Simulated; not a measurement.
# Rb2CoF4: which magnetic order is lowest, part 2 of 2

Aim: find out whether Rb2CoF4 carries moments, and which collinear order costs least.

Plane-wave spin-polarised DFT; first run at LDA with U = 3.5 eV on Co d; each input names its own settings.

So far, largest site moment (μB): step 2 (run 1 (ferro +)) 2.59; step 3 (start 2: antiferro q=(0,0,1/2) +−) 2.57.

In doubt: couplings from runs with rigid moments are approximate, which bears on exchange couplings and what follows from them.

### 4. Run 3 (antiferro q=(0,1/2,0) +−)

Level of this step: LDA with U = 3.5 eV on Co d; plane-wave spin-polarised DFT, collinear, default PAW files, self-consistent single point.

The density is converged from the given moments; the state reached depends on that start.

The shells start from the occupation matrices of the lowest run so far, in the hope that the orders share one orbital state.

This order needs a doubled cell of 14 atoms.

This run holds the same structure in another cell (b 7.549 → 15.098 Å, c 15.098 → 7.549 Å).

File input.yaml:

```yaml
crystal:
  lattice:
    - [-2.101867, 2.101867, 6.938967]
    - [4.203734, -4.203734, 13.877934]
    - [2.101867, 2.101867, -6.938967]
  atoms:
    - { symbol: Rb, position: [0.645246, 0.322623, 0.0] }
    - { symbol: Rb, position: [0.645246, 0.822623, 0.0] }
    - { symbol: Rb, position: [0.354754, 0.177377, 0.0] }
    - { symbol: Rb, position: [0.354754, 0.677377, 0.0] }
    - { symbol: Co, position: [0.0, 0.0, 0.0], spin: 3.0 }
    - { symbol: Co, position: [0.0, 0.5, 0.0], spin: -3.0 }
    - { symbol: F, position: [0.0, 0.25, 0.5] }
    - { symbol: F, position: [0.0, 0.75, 0.5] }
    - { symbol: F, position: [0.5, 0.0, 0.5] }
    - { symbol: F, position: [0.5, 0.5, 0.5] }
    - { symbol: F, position: [0.85329, 0.426645, 0.0] }
    - { symbol: F, position: [0.85329, 0.926645, 0.0] }
    - { symbol: F, position: [0.14671, 0.073355, 0.0] }
    - { symbol: F, position: [0.14671, 0.573355, 0.0] }
magnetization:
  spin_polarized: true
kpoints:
  mp_grid: { grid: [10, 5, 10] }
hamiltonian:
  xc: lda
  hubbard:
    occupation_matrices:
      a2_more:
        matrix:
          - [0.9954, 0.0, 0.0, 0.0, 0.0]
          - [0.0, 0.998, 0.0, 0.0, 0.0]
          - [0.0, 0.0, 0.998, 0.0, 0.0]
          - [0.0, 0.0, 0.0, 0.9945, 0.0]
          - [0.0, 0.0, 0.0, 0.0, 0.998]
      a2_less:
        matrix:
          - [0.1725, 0.0422, -0.0422, 0.0, 0.1733]
          - [0.0422, 0.5633, 0.4191, 0.0784, 0.2003]
          - [-0.0422, 0.4191, 0.5633, 0.0784, -0.2003]
          - [0.0, 0.0784, 0.0784, 0.1226, 0.0]
          - [0.1733, 0.2003, -0.2003, 0.0, 0.8567]
    sites:
      - { site: 4, l: d, u_eff: 3.5, starting_ns: [{ spin: up, occupation_matrix: a2_more }, { spin: down, occupation_matrix: a2_less }] }
      - { site: 5, l: d, u_eff: 3.5, starting_ns: [{ spin: up, occupation_matrix: a2_less }, { spin: down, occupation_matrix: a2_more }] }
    projectors: ortho-atomic
scf:
  occupations: { method: fermi_dirac, width: 0.1 }
  lower_state_search: "off"
checkpoint:
  write: ground.run
  compress: false
  write_wavefunctions: false
  write_every: 100000
```

The run is started by

```sh
$ dft run input.yaml --threads 4 --pin off --max-ram 8192MiB --backend cpu --events-out ev --progress --plain --runs-dir out
```

Numbers of over 12 decimals in the logs are rounded to 6 here.

The program printed:

```text
[...]
Crystal: 14 atoms, lattice volume = 245.242 Å³
Basis set: ecut = 420 eV, 4741 PW (Γ), FFT grids on a1+a3, a2+2a3, a3
Bands: 80, of which v1, the nominal top of the filled ones, is band 63 counted from 1 (62 counted from 0)
Symmetry: 2 space group operations
k-points: 252 of 500
[...]
Starting moments: Σ|m| = 6 μB on 2 of 14 sites
[...]
Free energy (F): -29166.799514 eV
[...]
Internal energy: -29166.799511 eV  (E = F + TS)
E sigma→0 (E₀):  -29166.799513 eV
Entropy (-TS):   -0.000002 eV (-0.000 meV/atom)
Fermi energy:    5.457671 eV
[...]
--- Specified on-site occupations, and those of the state reported ---
  electrons in the specified blocks: 14.5246 specified, 14.5179 found
[...]
Occupation matrices written to <dir>
[key lines of the parts left out:]
SCF converged after 26 iterations
Magnetization: 0.0000 μB (63.0000 up, 63.0000 down)
```

Wall time 3.9 min (4 threads of Arm Neoverse V1, shared host); peak memory 6 GiB.

Site moment by atom:

| atom | site moment (μB) |
| --- | --- |
| Rb1 | 0.00 |
| Rb2 | 0.00 |
| Rb3 | 0.00 |
| Rb4 | 0.00 |
| Co5 | 2.58 |
| Co6 | -2.58 |
| F7 | 0.00 |
| F8 | 0.00 |
| F9 | 0.06 |
| F10 | -0.06 |
| F11 | -0.04 |
| F12 | 0.04 |
| F13 | 0.04 |
| F14 | -0.04 |

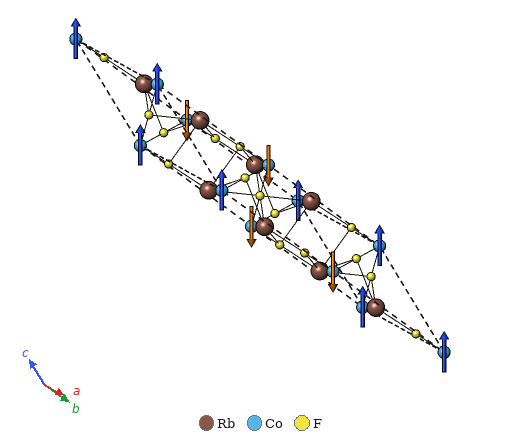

Site moment as arrows, the longest 2.58 μB. Up and down stand for the sign. Arrows give size and sign along the axis of quantisation, drawn up and down the page. The two directions have two colours. Some periodic images of atoms are drawn too.

The run ends antiferromagnetic, with moments up to 2.58 μB, 3.28 meV an atom below the first run in free energy.

### 5. Order 4, typed as ferro +

The same order again, its shells started from the orbital state of the lowest run.

File input.yaml:

```yaml
crystal:
  lattice:
    - [-2.101867, 2.101867, 6.938967]
    - [2.101867, -2.101867, 6.938967]
    - [2.101867, 2.101867, -6.938967]
  atoms:
    - { symbol: Rb, position: [0.645246, 0.645246, 0.0] }
    - { symbol: Rb, position: [0.354754, 0.354754, 0.0] }
    - { symbol: Co, position: [0.0, 0.0, 0.0], spin: 3.0 }
    - { symbol: F, position: [0.0, 0.5, 0.5] }
    - { symbol: F, position: [0.5, 0.0, 0.5] }
    - { symbol: F, position: [0.85329, 0.85329, 0.0] }
    - { symbol: F, position: [0.14671, 0.14671, 0.0] }
magnetization:
  spin_polarized: true
kpoints:
  mp_grid: { grid: [10, 10, 10] }
hamiltonian:
  xc: lda
  hubbard:
    occupation_matrices:
      a2_more:
        matrix:
          - [0.9954, 0.0, 0.0, 0.0, 0.0]
          - [0.0, 0.998, 0.0, 0.0, 0.0]
          - [0.0, 0.0, 0.998, 0.0, 0.0]
          - [0.0, 0.0, 0.0, 0.9945, 0.0]
          - [0.0, 0.0, 0.0, 0.0, 0.998]
      a2_less:
        matrix:
          - [0.1725, 0.0422, -0.0422, 0.0, 0.1733]
          - [0.0422, 0.5633, 0.4191, 0.0784, 0.2003]
          - [-0.0422, 0.4191, 0.5633, 0.0784, -0.2003]
          - [0.0, 0.0784, 0.0784, 0.1226, 0.0]
          - [0.1733, 0.2003, -0.2003, 0.0, 0.8567]
    sites:
      - { site: 2, l: d, u_eff: 3.5, starting_ns: [{ spin: up, occupation_matrix: a2_more }, { spin: down, occupation_matrix: a2_less }] }
    projectors: ortho-atomic
scf:
  occupations: { method: fermi_dirac, width: 0.1 }
  lower_state_search: "off"
checkpoint:
  write: ground.run
  compress: false
  write_wavefunctions: false
  write_every: 100000
```

The program printed:

```text
[...]
Crystal: 7 atoms, lattice volume = 122.621 Å³
Basis set: ecut = 420 eV, 2347 PW (Γ), FFT grids on a1+a3, a2+a3, a3
Bands: 40, of which v1, the nominal top of the filled ones, is band 32 counted from 1 (31 counted from 0)
Symmetry: 4 space group operations
k-points: 282 of 1000
[...]
Starting moments: Σ|m| = 3 μB on 1 of 7 sites
[...]
Free energy (F): -14583.376786 eV
[...]
Internal energy: -14583.376784 eV  (E = F + TS)
E sigma→0 (E₀):  -14583.376785 eV
Entropy (-TS):   -0.000001 eV (-0.000 meV/atom)
Fermi energy:    5.447876 eV
[...]
--- Specified on-site occupations, and those of the state reported ---
  electrons in the specified blocks: 7.2623 specified, 7.2518 found
[...]
Occupation matrices written to <dir>
[key lines of the parts left out:]
SCF converged after 25 iterations
Magnetization: 3.0000 μB (33.0000 up, 30.0000 down)
```

Run time: 99 s. Hardware: 4 threads; peak memory 2.1 GiB.

The run ends ferromagnetic, with moments up to 2.59 μB.

It ends on the same state as the earlier run of this order.

### 6. Energies of the orders

Lowest of the starts tried; no proof of the ground state. Ranking, by row:

| typed order | final state | order kept | energy over the lowest (meV an atom) | energy (meV a magnetic atom) | largest moment (μB) | net moment (μB a cell) | atoms |
| --- | --- | --- | --- | --- | --- | --- | --- |
| antiferro q=(0,0,1/2) +- | antiferromagnetic | yes | 0 | 0 | 2.567 | 0 | 14 |
| antiferro q=(0,1/2,0) +- | antiferromagnetic | yes | 3.11 | 21.77 | 2.58 | 0 | 14 |
| ferro + | ferromagnetic | yes | 6.392 | 44.74 | 2.593 | 3 | 7 |

### 7. Check by the couplings

Couplings from a run on the lowest state (rigid moments), the nearest shells, then any above a tenth of the largest J:

| pair | distance (Å) | mean J (meV) | range within the shell (meV) |
| --- | --- | --- | --- |
| Co–Co | 4.20 | -5.89 | 0 |
| Co–Co | 5.94 | -0.0484 | 0.0089 |
| Co–Co | 7.55 | -1.8e-4 | 0 |
| Co–Co | 8.41 | 0.0526 | 0 |
| Co–Co | 9.40 | 3.8e-4 | 0 |
| Co–Co | 9.61 | -6.5e-5 | 0 |

With E = −Σ J e·e over ordered pairs, summed pair by pair out to 11.30 Å, the orders cost (meV a magnetic atom):

| typed order | self-consistent | from the couplings |
| --- | --- | --- |
| antiferro q=(0,0,1/2) +- | 0.0 | 0.0 |
| antiferro q=(0,1/2,0) +- | 21.8 | 23.2 |
| ferro + | 44.7 | 47.2 |

### 8. What came out

```json
{
 "lowest state found": "antiferromagnetic (typed antiferro q=(0,0,1/2) +−)",
 "largest site moment in that state": "2.57 μB",
 "net moment a cell in that state": "0 μB",
 "next state": "antiferromagnetic, 21.8 meV a magnetic atom higher"
}
```

What this shows: Of the runs that finished, the antiferromagnetic state from the start «antiferro q=(0,0,1/2) +−» lies lowest, with moments up to 2.57 μB, 22 meV a magnetic atom below the next, another antiferromagnetic state. The moments on Co change by no more than 2 % between the orders, so they keep their size. The couplings rank the orders as the self-consistent runs do; the largest miss is 2.41 meV, on an order at 44.7 meV.

**Limits.** Only 3 distinct end states were reached, which is no proof of the ground state: further patterns and wavevectors are not in the ranking. The cell is a computed entry of a database, at its computed volume; whether it is the phase that this substance takes at low temperature was not checked, so the results belong to this structure alone. The program's own search for lower states was off in the run that this rests on.

[Logs and program files are shortened in this print: banners, set-up blocks, solver, clock and traceback lines can be left out without a mark of their own.]

[Logs are printed without paths, hosts, clocks, repeated set-up lines and the standing remarks that a program may print on its own settings, such as how far it seeks lower states.]

[Hosts, paths, dates, database ids (printed as entryN), source tags and the programs' standing remarks are cut or masked in the printed files.]

[Where a cell is said to come from a database of computed structures, the database is the Materials Project.]
